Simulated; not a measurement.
**The self-interstitial Mg_i (6-fold void) in MgSc2S4 (Fd-3m) at charge −1**

How does the lattice of MgSc2S4 (Fd-3m) respond to Mg_i (6-fold void) at charge −1, and which states lie at the filling edge? The model is a cell of 56 host atoms with 1 Mg put in.

Main program and level: unnamed code; plane-wave PAW DFT, PBEsol; relaxation and single points of a defect supercell at fixed charge in a uniform background.

## Step 1: The starting structure

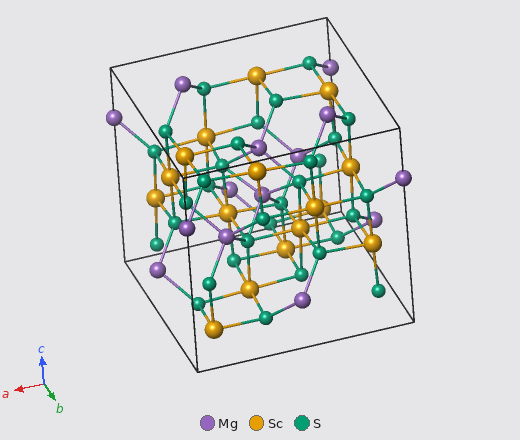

The starting structure, seen from a free direction (magnesium purple, scandium orange, sulfur teal). Some periodic images of atoms are drawn too.

The cell holds 57 atoms: 9 Mg, 16 Sc and 32 S. Its edges and angles: a = 10.581 Å, b = 10.581 Å, c = 10.581 Å, α = 90.0°, β = 90.0°, γ = 90.0°. It derives from MgSc2S4 (space group Fd-3m). Nearest the centre at fractional (0.250, 0.250, 0.008): Mg57 at 0.00 Å, S49 at 2.30 Å, S29 at 2.30 Å, S25 at 2.30 Å, S53 at 2.30 Å, Sc21 at 2.34 Å, Sc17 at 2.34 Å, Mg5 at 2.56 Å. The cell carries charge −1.

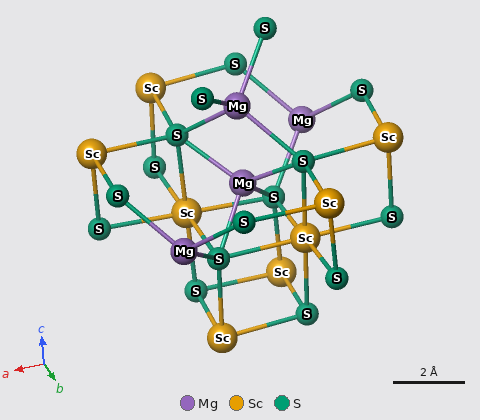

The atoms within 5 Å of the centre.

The host's dielectric constants go in as inputs: 6.61 for the electrons alone, 15.67 with the ions, from a response run on this crystal (DFPT, PBEsol) at that run's own cell.

The cell's shortest repeat is 10.6 Å.

Spin is on, and the cell's moment is fixed at 1 μB.

## Step 2: Relaxing the atoms, PBEsol

Each atom starts 0.05 Å or so off its site in a random direction: a symmetric start keeps its symmetry, and would miss off-centre moves and Jahn–Teller distortions. Forces are taken at one point at (¼, ¼, ¼). The cell holds 1 electron more than the neutral one, with a uniform background that keeps it neutral on the whole. The electron count is odd, so at least one spin is unpaired; this run locks the moment at 1 μB.

The input, qm1_M1.relax/input.yaml:

```yaml
crystal:
  lattice:
    - [10.58071308, 0.0, 0.0]
    - [0.0, 10.58071308, 0.0]
    - [0.0, 0.0, 10.58071308]
  atoms:
    - { symbol: Mg, position: [0.0, 0.0, 0.0] }
    - { symbol: Mg, position: [0.0, 0.5, 0.5] }
    - { symbol: Mg, position: [0.5, 0.0, 0.5] }
    - { symbol: Mg, position: [0.5, 0.5, 0.0] }
    - { symbol: Mg, position: [0.25, 0.25, 0.25] }
    - { symbol: Mg, position: [0.25, 0.75, 0.75] }
    - { symbol: Mg, position: [0.75, 0.25, 0.75] }
    - { symbol: Mg, position: [0.75, 0.75, 0.25] }
    - { symbol: Sc, position: [0.125, 0.125, 0.625] }
    - { symbol: Sc, position: [0.125, 0.625, 0.125] }
    - { symbol: Sc, position: [0.625, 0.125, 0.125] }
    - { symbol: Sc, position: [0.625, 0.625, 0.625] }
    - { symbol: Sc, position: [0.375, 0.375, 0.625] }
    - { symbol: Sc, position: [0.375, 0.875, 0.125] }
    - { symbol: Sc, position: [0.875, 0.375, 0.125] }
    - { symbol: Sc, position: [0.875, 0.875, 0.625] }
    - { symbol: Sc, position: [0.375, 0.125, 0.875] }
    - { symbol: Sc, position: [0.375, 0.625, 0.375] }
    - { symbol: Sc, position: [0.875, 0.125, 0.375] }
    - { symbol: Sc, position: [0.875, 0.625, 0.875] }
    - { symbol: Sc, position: [0.125, 0.375, 0.875] }
    - { symbol: Sc, position: [0.125, 0.875, 0.375] }
    - { symbol: Sc, position: [0.625, 0.375, 0.375] }
    - { symbol: Sc, position: [0.625, 0.875, 0.875] }
    - { symbol: S, position: [0.38308278, 0.11691722, 0.11691722] }
    - { symbol: S, position: [0.38308278, 0.61691722, 0.61691722] }
    - { symbol: S, position: [0.88308278, 0.11691722, 0.61691722] }
    - { symbol: S, position: [0.88308278, 0.61691722, 0.11691722] }
    - { symbol: S, position: [0.36691722, 0.36691722, 0.86691722] }
    - { symbol: S, position: [0.36691722, 0.86691722, 0.36691722] }
    - { symbol: S, position: [0.86691722, 0.36691722, 0.36691722] }
    - { symbol: S, position: [0.86691722, 0.86691722, 0.86691722] }
    - { symbol: S, position: [0.36691722, 0.13308278, 0.63308278] }
    - { symbol: S, position: [0.36691722, 0.63308278, 0.13308278] }
    - { symbol: S, position: [0.86691722, 0.13308278, 0.13308278] }
    - { symbol: S, position: [0.86691722, 0.63308278, 0.63308278] }
    - { symbol: S, position: [0.11691722, 0.11691722, 0.38308278] }
    - { symbol: S, position: [0.11691722, 0.61691722, 0.88308278] }
    - { symbol: S, position: [0.61691722, 0.11691722, 0.88308278] }
    - { symbol: S, position: [0.61691722, 0.61691722, 0.38308278] }
    - { symbol: S, position: [0.38308278, 0.38308278, 0.38308278] }
    - { symbol: S, position: [0.38308278, 0.88308278, 0.88308278] }
    - { symbol: S, position: [0.88308278, 0.38308278, 0.88308278] }
    - { symbol: S, position: [0.88308278, 0.88308278, 0.38308278] }
    - { symbol: S, position: [0.13308278, 0.36691722, 0.63308278] }
    - { symbol: S, position: [0.13308278, 0.86691722, 0.13308278] }
    - { symbol: S, position: [0.63308278, 0.36691722, 0.13308278] }
    - { symbol: S, position: [0.63308278, 0.86691722, 0.63308278] }
    - { symbol: S, position: [0.13308278, 0.13308278, 0.86691722] }
    - { symbol: S, position: [0.13308278, 0.63308278, 0.36691722] }
    - { symbol: S, position: [0.63308278, 0.13308278, 0.36691722] }
    - { symbol: S, position: [0.63308278, 0.63308278, 0.86691722] }
    - { symbol: S, position: [0.11691722, 0.38308278, 0.11691722] }
    - { symbol: S, position: [0.11691722, 0.88308278, 0.61691722] }
    - { symbol: S, position: [0.61691722, 0.38308278, 0.61691722] }
    - { symbol: S, position: [0.61691722, 0.88308278, 0.11691722] }
  supercell: [1, 1, 1]
  defects: [{ interstitial: { symbol: Mg, position: [0.25, 0.25, 0.007651] } }]
total_charge: -1
basis:
  ecutwfc: 420
  xc_grid: 2
hamiltonian:
  xc: pbesol
kpoints:
  mp_grid: { grid: [1, 1, 1], shift: [0.25, 0.25, 0.25] }
magnetization:
  spin_polarized: true
  initial_magnetization: 1
  spin_locking: { lock_magnetization: hard }
scf:
  occupations: { method: fixed }
  max_iter: 60
output:
  forces: true
  charged_corrections: { epsilon: 6.61, static_epsilon: 15.67 }
relax:
  f_tol: 0.02
  max_steps: 80
  random_displacement: { amplitude: 0.05, seed: 7839 }
checkpoint:
  write: "../qm1_M1.relax.run"
  compress: false
  write_wavefunctions: true
  write_every: 100000
```

Command:

```console
> dft run input.yaml --threads 4 --pin off --max-ram 14131MiB --backend cpu --events-out ev --progress --plain --runs-dir out
```

Numbers of over 12 decimals in the logs are rounded to 6 here.

What it wrote:

```text
[... repeated set-up lines and file paths are left out, and long positions are rounded to six places ...]
Engine: dft, aarch64-unknown-linux-gnu
Pseudopotentials: kind: paw
Pseudopotential: Mg, paw, valence charge 10, recommended cutoff 420 eV (normal), Mg.paw
Pseudopotential: Sc, paw, valence charge 11, recommended cutoff 420 eV (normal), Sc.paw
Pseudopotential: S, paw, valence charge 6, recommended cutoff 420 eV (normal), S.paw
Functional definition: PBEsol
  exchange = pbesol_x
  correlation = pbesol_c
Crystal: 57 atoms, lattice volume = 1184.527 Å³
Basis set: ecut = 420 eV, 23031 PW (Γ), exchange–correlation on 144×144×144 points (8 copies of the dense FFT grid, shifted against one another)
Bands: 287, of which v1, the nominal top of the filled ones, is band 230 counted from 1 (229 counted from 0)
Symmetry: 1 space group operations
k-points: 1
Non-local potential: Mg, projectors of the file, l = 0: 3, l = 1: 2, l = 2: 1
Non-local potential: Sc, projectors of the file, l = 0: 3, l = 1: 2, l = 2: 3, l = 3: 1
Non-local potential: S, projectors of the file, l = 0: 2, l = 1: 2, l = 2: 2
PAW form: soft (Blöchl's): semilocal exchange-correlation on the pseudo side does not see the compensation charge
PAW frozen core: Mg, regenerated for the run's functional, and the local potential with it (the file was generated under x = pbe(κ = 0.804, μ = 0.219515), c = pbe(β = 0.066725))
PAW frozen core: Sc, regenerated for the run's functional, and the local potential with it (the file was generated under x = pbe(κ = 0.804, μ = 0.219515), c = pbe(β = 0.066725))
PAW frozen core: S, regenerated for the run's functional, and the local potential with it (the file was generated under x = pbe(κ = 0.804, μ = 0.219515), c = pbe(β = 0.066725))
PAW one-centre angular grid: Mg, 110 points (default); XC on 64 Gauss nodes
PAW one-centre angular grid: Sc, 590 points (default); XC on 64 Gauss nodes
PAW one-centre angular grid: S, 110 points (default); XC on 64 Gauss nodes
Initial density: superposition of atomic densities (chi_scale 0.1, normalization cell, long waves kept (reshape's long-wave potential 0.16 eV rms))
Starting moments: Σ|m| = 1 μB on 57 of 57 sites
Initial wavefunctions: pseudopotential atomic-orbital guess
Functional: x = pbesol(κ = 0.804, μ = 0.123457), c = pbesol(β = 0.046)
SCF iter   1: F=—  HF=-79406.885178 eV  |F-HF|=—  |Δ(HF+E_count)|=         —  Δρ=2.35e-2 (↑2.35e-2 ↓2.12e-2)  dr2=6.31e1  dr2_m=1.90e-1  M=1.000 μB ∫|m|=1.016 μB  β_m=0.30  ethr=3.10e-3  ⟨swp⟩=5.0  Hψ=1590  notcnv=0  defer=108
preconditioner: auto → Resta (q_TF=auto, 2.330 Å⁻¹)  ε∞=6.8  [insulator: Δε(μ)=0.112 eV  Ē_g=7.237 eV  n_scr=250 (ndim 8)  ℏωp=17.4 eV  f_vac=0.000  ε∞_Penn≈6.8]
spin=Collinear: Resta preconditioning applied to the charge; magnetization (m = ρ↑ − ρ↓) channel mixes plain (no charge-response kernel on spin).
SCF iter   2: F=—  HF=-79400.438643 eV  |F-HF|=—  |Δ(HF+E_count)|=    6.45e0  Δρ=1.29e-2 (↑1.28e-2 ↓1.29e-2)  dr2=1.67e1  dr2_m=1.40e-2  M=1.000 μB ∫|m|=1.050 μB  β_m=0.36  ethr=3.10e-3  ⟨swp⟩=3.0  Hψ=1042  notcnv=0  defer=106
SCF iter   3: F=—  HF=-79398.188234 eV  |F-HF|=—  |Δ(HF+E_count)|=    2.25e0  Δρ=8.16e-3 (↑7.99e-3 ↓8.16e-3)  dr2=6.39e0  dr2_m=9.76e-3  M=1.000 μB ∫|m|=1.075 μB  β_m=0.52  ethr=3.10e-3  ⟨swp⟩=2.0  Hψ=626  notcnv=0  defer=106
SCF iter   4: F=—  HF=-79397.222289 eV  |F-HF|=—  |Δ(HF+E_count)|=   9.66e-1  Δρ=4.60e-3 (↑4.60e-3 ↓3.55e-3)  dr2=1.86e0  dr2_m=8.12e-3  M=1.000 μB ∫|m|=1.116 μB  β_m=0.51  ethr=1.39e-3  ⟨swp⟩=3.0  Hψ=677  notcnv=0  defer=110
SCF iter   5: F=—  HF=-79397.183402 eV  |F-HF|=—  |Δ(HF+E_count)|=   3.89e-2  Δρ=3.45e-3 (↑3.45e-3 ↓2.31e-3)  dr2=9.73e-1  dr2_m=6.61e-3  M=1.000 μB ∫|m|=1.104 μB  β_m=0.48  ethr=4.04e-4  ⟨swp⟩=4.0  Hψ=901  notcnv=0  defer=110
SCF iter   6: F=—  HF=-79397.133109 eV  |F-HF|=—  |Δ(HF+E_count)|=   5.03e-2  Δρ=1.31e-3 (↑1.31e-3 ↓1.08e-3)  dr2=1.33e-1  dr2_m=1.26e-3  M=1.000 μB ∫|m|=1.110 μB  β_m=0.62  ethr=2.12e-4  ⟨swp⟩=2.0  Hψ=618  notcnv=0  defer=111
SCF iter   7: F=—  HF=-79397.149474 eV  |F-HF|=—  |Δ(HF+E_count)|=   1.64e-2  Δρ=5.60e-4 (↑5.60e-4 ↓5.37e-4)  dr2=2.72e-2  dr2_m=2.43e-4  M=1.000 μB ∫|m|=1.116 μB  β_m=0.61  ethr=2.90e-5  ⟨swp⟩=3.5  Hψ=674  notcnv=0  defer=111
SCF iter   8: F=—  HF=-79397.155836 eV  |F-HF|=—  |Δ(HF+E_count)|=   6.36e-3  Δρ=2.73e-4 (↑2.52e-4 ↓2.73e-4)  dr2=5.83e-3  dr2_m=8.70e-5  M=1.000 μB ∫|m|=1.117 μB  β_m=0.74  ethr=5.94e-6  ⟨swp⟩=3.0  Hψ=673  notcnv=0  defer=111
SCF iter   9: F=—  HF=-79397.159558 eV  |F-HF|=—  |Δ(HF+E_count)|=   3.72e-3  Δρ=1.74e-4 (↑1.74e-4 ↓1.18e-4)  dr2=1.48e-3  dr2_m=8.39e-5  M=1.000 μB ∫|m|=1.116 μB  β_m=0.75  ethr=1.27e-6  ⟨swp⟩=2.0  Hψ=853  notcnv=0  defer=111
SCF iter  10: F=—  HF=-79397.160153 eV  |F-HF|=—  |Δ(HF+E_count)|=   5.95e-4  Δρ=1.35e-4 (↑1.35e-4 ↓8.13e-5)  dr2=8.78e-4  dr2_m=5.65e-5  M=1.000 μB ∫|m|=1.117 μB  β_m=0.69  ethr=3.22e-7  ⟨swp⟩=3.0  Hψ=903  notcnv=0  defer=111
SCF iter  11: F=—  HF=-79397.160298 eV  |F-HF|=—  |Δ(HF+E_count)|=   1.45e-4  Δρ=9.24e-5 (↑9.24e-5 ↓3.53e-5)  dr2=1.48e-4  dr2_m=3.79e-5  M=1.000 μB ∫|m|=1.118 μB  β_m=0.85  ethr=1.91e-7  ⟨swp⟩=3.0  Hψ=705  notcnv=0  defer=111
SCF iter  12: F=—  HF=-79397.160404 eV  |F-HF|=—  |Δ(HF+E_count)|=   1.06e-4  Δρ=4.28e-5 (↑4.28e-5 ↓3.61e-5)  dr2=3.67e-5  dr2_m=1.27e-5  M=1.000 μB ∫|m|=1.122 μB  β_m=0.92  ethr=3.23e-8  ⟨swp⟩=3.5  Hψ=885  notcnv=0  defer=111
SCF iter  13: F=—  HF=-79397.160441 eV  |F-HF|=—  |Δ(HF+E_count)|=   3.70e-5  Δρ=5.08e-5 (↑5.08e-5 ↓1.97e-5)  dr2=6.84e-5  dr2_m=9.52e-6  M=1.000 μB ∫|m|=1.125 μB  β_m=0.96  ethr=2.18e-9  ⟨swp⟩=5.0  Hψ=1843  notcnv=0
SCF iter  14: F=—  HF=-79397.160473 eV  |F-HF|=—  |Δ(HF+E_count)|=   3.22e-5  Δρ=1.43e-5 (↑1.43e-5 ↓9.54e-6)  dr2=9.06e-6  dr2_m=7.62e-7  M=1.000 μB ∫|m|=1.132 μB  β_m=0.98  ethr=2.18e-9  ⟨swp⟩=3.0  Hψ=1963  notcnv=0
SCF iter  15: F=—  HF=-79397.160478 eV  |F-HF|=—  |Δ(HF+E_count)|=   4.54e-6  Δρ=9.69e-6 (↑9.69e-6 ↓8.13e-6)  dr2=1.03e-5  dr2_m=7.87e-8  M=1.000 μB ∫|m|=1.134 μB  β_m=0.84  ethr=1.97e-9  ⟨swp⟩=4.5  Hψ=1739  notcnv=0
SCF iter  16: F=-79397.160476 eV  HF=-79397.160477 eV  |F-HF|=9.62e-7  |Δ(HF+E_count)|=   3.63e-7  Δρ=3.74e-6 (↑3.74e-6 ↓3.26e-6)  dr2=1.21e-6  dr2_m=2.12e-8  M=1.000 μB ∫|m|=1.135 μB  ethr=1.97e-9  ⟨swp⟩=2.0  Hψ=1146  notcnv=0
SCF 1 converged in 16 iterations: F = -79397.160476 eV  dr2 = 1.21e-6
  greatest PAW one-centre occupation: 1.000 electrons in one spin orbital (limit 2), on the Mg atom at site 56 (counted from 0), in its partial waves of l = 1
relax step   1: F+E_penalty+E_count = -79397.16047643 eV  Δ(F+E_penalty+E_count) = +0.000e0 eV  max|allowed force component| = 3.019e0 eV/Å  Δτ_max = 0.0000 Å  (16 SCF iters, dr2 threshold 1.00e-5 eV, accepted)
[... the SCF cycles and remarks between the steps are left out from here to the last step ...]
relax step   2: F+E_penalty+E_count = -79399.10209643 eV  Δ(F+E_penalty+E_count) = -1.942e0 eV  max|allowed force component| = 1.048e0 eV/Å  Δτ_max = 0.1976 Å  (9 SCF iters, dr2 threshold 1.00e-4 eV, accepted)
relax step   3: F+E_penalty+E_count = -79399.48492732 eV  Δ(F+E_penalty+E_count) = -3.828e-1 eV  max|allowed force component| = 2.599e-1 eV/Å  Δτ_max = 0.1614 Å  (10 SCF iters, dr2 threshold 6.86e-5 eV, accepted)
relax step   4: F+E_penalty+E_count = -79399.53554420 eV  Δ(F+E_penalty+E_count) = -5.062e-2 eV  max|allowed force component| = 8.460e-2 eV/Å  Δτ_max = 0.0968 Å  (10 SCF iters, dr2 threshold 4.22e-6 eV, accepted)
relax step   5: F+E_penalty+E_count = -79399.53667811 eV  Δ(F+E_penalty+E_count) = -1.134e-3 eV  max|allowed force component| = 1.901e-1 eV/Å  Δτ_max = 0.0435 Å  (9 SCF iters, dr2 threshold 4.47e-7 eV, accepted)
relax step   6: F+E_penalty+E_count = -79399.53974771 eV  Δ(F+E_penalty+E_count) = -3.070e-3 eV  max|allowed force component| = 4.088e-2 eV/Å  Δτ_max = 0.0323 Å  (7 SCF iters, dr2 threshold 3.83e-6 eV, accepted)
SCF iter   1: F=—  HF=-79399.541689 eV  |F-HF|=—  |Δ(HF+E_count)|=         —  Δρ=2.19e-4 (↑2.19e-4 ↓2.19e-4)  dr2=2.24e-3  dr2_m=1.42e-5  M=1.000 μB ∫|m|=1.135 μB  β_m=0.30  ethr=4.94e-6  ⟨swp⟩=5.0  Hψ=1059  notcnv=0  defer=111
SCF iter   2: F=—  HF=-79399.541502 eV  |F-HF|=—  |Δ(HF+E_count)|=   1.86e-4  Δρ=1.55e-4 (↑1.47e-4 ↓1.55e-4)  dr2=7.97e-4  dr2_m=3.30e-6  M=1.000 μB ∫|m|=1.135 μB  β_m=0.51  ethr=4.87e-7  ⟨swp⟩=1.0  Hψ=614  notcnv=0  defer=110
SCF iter   3: F=—  HF=-79399.541426 eV  |F-HF|=—  |Δ(HF+E_count)|=   7.67e-5  Δρ=7.12e-5 (↑7.12e-5 ↓5.62e-5)  dr2=3.05e-4  dr2_m=3.62e-6  M=1.000 μB ∫|m|=1.135 μB  β_m=0.49  ethr=1.74e-7  ⟨swp⟩=2.0  Hψ=663  notcnv=0  defer=106
SCF iter   4: F=—  HF=-79399.541418 eV  |F-HF|=—  |Δ(HF+E_count)|=   7.39e-6  Δρ=1.73e-5 (↑1.73e-5 ↓1.69e-5)  dr2=1.66e-5  dr2_m=7.05e-8  M=1.000 μB ∫|m|=1.135 μB  β_m=0.63  ethr=6.64e-8  ⟨swp⟩=2.0  Hψ=585  notcnv=0  defer=106
SCF iter   5: F=—  HF=-79399.542330 eV  |F-HF|=—  |Δ(HF+E_count)|=   9.12e-4  Δρ=1.30e-5 (↑1.30e-5 ↓8.24e-6)  dr2=1.53e-5  dr2_m=1.35e-7  M=1.000 μB ∫|m|=1.135 μB  β_m=0.57  ethr=3.62e-9  ⟨swp⟩=2.5  Hψ=878  notcnv=0  defer=106
SCF iter   6: F=—  HF=-79399.542329 eV  |F-HF|=—  |Δ(HF+E_count)|=   4.53e-7  Δρ=5.37e-6 (↑5.37e-6 ↓3.69e-6)  dr2=2.51e-6  dr2_m=2.43e-8  M=1.000 μB ∫|m|=1.135 μB  β_m=0.56  ethr=3.34e-9  ⟨swp⟩=2.5  Hψ=625  notcnv=0  defer=106
SCF iter   7: F=—  HF=-79399.542329 eV  |F-HF|=—  |Δ(HF+E_count)|=   8.27e-9  Δρ=1.92e-6 (↑1.92e-6 ↓1.89e-6)  dr2=3.05e-7  dr2_m=8.95e-10  M=1.000 μB ∫|m|=1.135 μB  β_m=0.68  ethr=5.47e-10  ⟨swp⟩=2.0  Hψ=624  notcnv=0  defer=106
SCF iter   8: F=-79399.542329 eV  HF=-79399.542329 eV  |F-HF|=5.06e-8  |Δ(HF+E_count)|=   7.51e-8  Δρ=9.75e-7 (↑9.75e-7 ↓8.75e-7)  dr2=9.88e-8  dr2_m=1.79e-10  M=1.000 μB ∫|m|=1.135 μB  ethr=2.18e-11  ⟨swp⟩=4.0  Hψ=1502  notcnv=0
SCF 7 converged in 8 iterations: F = -79399.542329 eV  dr2 = 9.88e-8
relax step   7: F+E_penalty+E_count = -79399.54232924 eV  Δ(F+E_penalty+E_count) = -2.582e-3 eV  max|allowed force component| = 1.076e-2 eV/Å  Δτ_max = 0.0105 Å  (8 SCF iters, accepted)
NSCF: frozen V_eff on 1 k-points
the band table was solved once a step of the walk had ended and its energy, with any forces and stress, was formed, with the checks that follow a solve (2457 applications of the Hamiltonian). They found nothing against the state; [...]
SCF converged after 8 iterations
Stability checked in part: among states of this total moment the steps that led to this state did not find it unstable. No probe was made; neither looks for a lower state of another moment (fixed_total_moment; see scf.lower_state_search)
Magnetization: 1.0000 μB (230.0000 up, 229.0000 down)
Absolute magnetization: 1.1320 μB (∫|ρ↑−ρ↓|, with the PAW one-centre terms)
Spin contamination: 0.0017 ħ² per cell (⟨S²⟩ above its minimum at these occupations)
Per-site moments (μB) at R_I (Å): [(5.71922060964973e-5, 0.992730), (-0.000153071, 0.993282), (-0.000154554, 0.993200), [... 54 left out ...]
Free energy (F): -79399.542329 eV
Harris-Foulkes:  -79399.542329 eV  (|F-HF|=5.06e-8)
Internal energy: -79399.542329 eV  (E = F + TS)
E sigma→0 (E₀):  -79399.542329 eV
Fermi energy:    8.048953 (↑ 8.048953, ↓ 7.991683) eV
--- Per-component energies (eV) ---
  E_band       = -6049.798997
  E_kinetic    = 8349.280622
  E_local      = -34956.548608  (includes V_loc(G=0)·N_el)
  E_nonlocal   = 3084.528101
  E_hartree    = 12482.391216
  E_xc         = -5041.480383
  E_vxc        = -5258.476015  (∫ρ·V_xc dr)
  E_paw        = -36125.746490  (= ΣΔE_a)
  E_vpaw       = -2233.366784  (= ΣTr[D̂ρ^β])
  E_aug_tail   = 0.000182  (compensation charges beyond the density's cutoff)
  E_ewald      = -27196.543508
  E_core_change = 4.576539  (= ΣΔE_core)
  E_smearing   = -0.000000  (= −TS)
  E_closure    = 0.000000  (closes the sum)
  E_deformation_potential = -13.707090  (in the stress; not in F)
  Σ components = -79399.542329   (vs F -79399.542329, Δ=0.00e0)
--- Forces (eV/Å), atoms counted from 1 ---
  atom   1  Mg    -0.00503163    -0.00160717     0.00127922
  atom   2  Mg    -0.00099937     0.00009209     0.00243442
  [... 1 atom left out ...]
  atom   4  Mg     0.00664444     0.00407354     0.00729448
  atom   5  Mg     0.00290235     0.00078121     0.00893036
  [... 11 atoms left out ...]
  atom  17  Sc     0.00222560     0.00565394    -0.00637694
  [... 3 atoms left out ...]
  atom  21  Sc     0.00119465    -0.00003510    -0.00412583
  [... 3 atoms left out ...]
  atom  25  S     -0.00267719     0.00090325     0.00050859
  [... 3 atoms left out ...]
  atom  29  S     -0.00456141    -0.00469212    -0.00872694
  [... 19 atoms left out ...]
  atom  49  S     -0.00085868    -0.00156771    -0.00438939
  [... 3 atoms left out ...]
  atom  53  S      0.00043165    -0.00025549    -0.00295741
  [... 3 atoms left out ...]
  atom  57  Mg    -0.00147983    -0.00096324     0.01075972
  max |Σ_I F_I| component: 6.11e-5 eV/Å
--- Charged-cell corrections in eV (Makov–Payne, q = -1.000 e, ε = 15.670) ---
  F (periodic)     = -79399.542329  (uncorrected; the corrections below are reported, never added to it)
  E_corr1          = +0.123209  (monopole, q²α_M/2εL)
  F Makov-Payne    = -79399.419120  (F + E_corr1; no measured alignment; for a localised charge, not one spread in a band: unchecked)
  no potential alignment in this run, which stands beside a crystal: run the host's input off dft write-host-input, and read the two finished runs by dft place-levels (neither reads a slab, a wire or a sheet, whose cell leaves a vacuum)
--- Band table (eV) ---
  k-point 0 ↑: bands = ["-68.5008", "-68.2600", "-68.2174", "-68.2068", [... 279 left out ...] "10.3618", "10.3837", "10.4087", "10.4334"]
  k-point 0 ↓: bands = ["-68.5008", "-68.2587", "-68.2174", "-68.2068", [... 279 left out ...] "10.3875", "10.4036", "10.4303", "10.4674"]
--- Relaxed structure (7 steps of the walk, 7 accepted, 0 SCFs on fresh bases) ---
  F+E_penalty+E_count = -79399.54232924 eV   max|allowed force component| = 1.076e-2 eV/Å
  atoms:
    - { symbol: Mg, position: [-0.000221, -0.000370, -0.000976] }
    - { symbol: Mg, position: [-0.005468, 0.505575, 0.496193] }
    [... 1 atom left out ...]
    - { symbol: Mg, position: [0.501025, 0.501008, -0.002015] }
    - { symbol: Mg, position: [0.249305, 0.249564, 0.288808] }
    [... 11 atoms left out ...]
    - { symbol: Sc, position: [0.391902, 0.106906, 0.848753] }
    [... 3 atoms left out ...]
    - { symbol: Sc, position: [0.107016, 0.391876, 0.848605] }
    [... 3 atoms left out ...]
    - { symbol: S, position: [0.385010, 0.115179, 0.128703] }
    [... 3 atoms left out ...]
    - { symbol: S, position: [0.364694, 0.364662, 0.865894] }
    [... 19 atoms left out ...]
    - { symbol: S, position: [0.136119, 0.136074, 0.865720] }
    [... 3 atoms left out ...]
    - { symbol: S, position: [0.115201, 0.384964, 0.128765] }
    [... 3 atoms left out ...]
    - { symbol: Mg, position: [0.250587, 0.250574, 0.024549] }
```

The job ended after 4.8 min (4 threads of Arm Neoverse V1, shared host; peak memory 3.5 GiB).

[end of part 1 of 2]

[Logs are printed without paths, hosts, clocks, repeated set-up lines and the standing remarks that a program may print on its own settings, such as how far it seeks lower states.]

[Hosts, paths, dates, database ids (printed as entryN), source tags and the programs' standing remarks are cut or masked in the printed files.]

[A defect's name tells the site on which it was built; relaxed atoms can leave that site.]

[For some hosts the program warned that the k-mesh of the response run may be too coarse for force constants and the static dielectric constant; such warnings are not shown here.]
